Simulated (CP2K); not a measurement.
InP (slab)

```yaml
crystal:
  lattice:
    - [4.03758, 0.00000, 0.00000]
    - [-2.01879, 3.49665, 0.00000]
    - [0.00000, 0.00000, 26.53835]
  atoms:
    - { symbol: P, position: [0.33333, 0.66667, 0.28261] }
    - { symbol: In, position: [0.66667, 0.33333, 0.34472] }
    - { symbol: P, position: [0.00000, 0.00000, 0.40683] }
    - { symbol: In, position: [0.33333, 0.66667, 0.46894] }
    - { symbol: P, position: [0.66667, 0.33333, 0.53106] }
    - { symbol: In, position: [0.00000, 0.00000, 0.59317] }
    - { symbol: P, position: [0.33333, 0.66667, 0.65528] }
    - { symbol: In, position: [0.66667, 0.33333, 0.71739] }
```

Not relaxed (largest force 1.0 eV/Å).

Theory: Kohn-Sham DFT of a periodic cell, PBE, GTH-PBE with UZH-TZVP basis (CP2K).

Q: What can the converged valence pseudo-density and electron localisation function tell about the bonding?

A: In–P (2.85 Å): ρ at the midpoint is about 0.25 e/Å³; the ELF peaks at about 0.85 in the valence shell of P, 0.9 Å from its nucleus, and is about 0.45 at the midpoint.

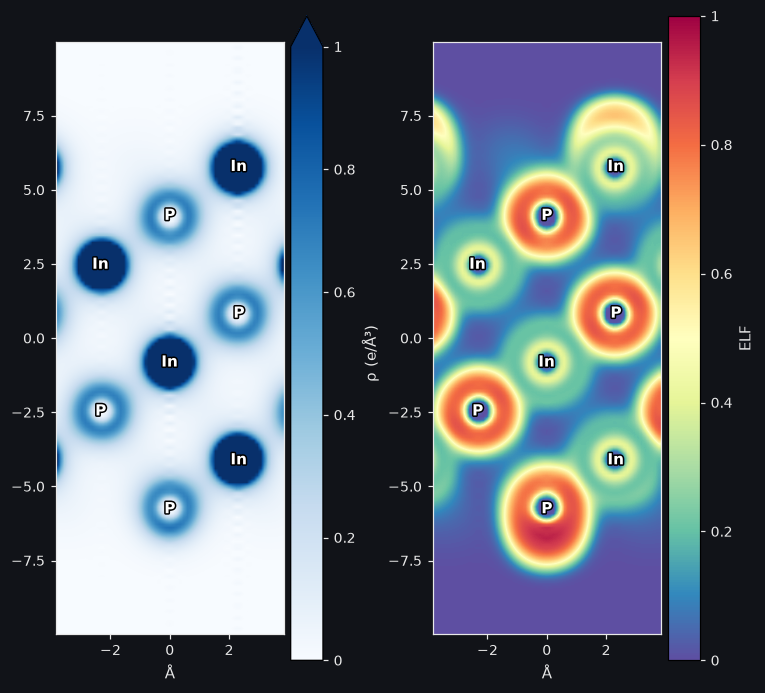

Computed valence pseudo-density and electron localisation function on the (110) plane of the calculation cell, a cut from vacuum to vacuum, in this order. 

Core electrons are replaced by pseudopotentials, and the valence fields are smoothed inside the atomic spheres.

The CP2K run behind this took 2.1 min on 2 MPI ranks of Arm Neoverse V1. The command was `OMP_NUM_THREADS=1 mpirun -n 2 cp2k.psmp -i inp_workfunction.inp -o inp_workfunction.out`. The host was shared with other jobs.
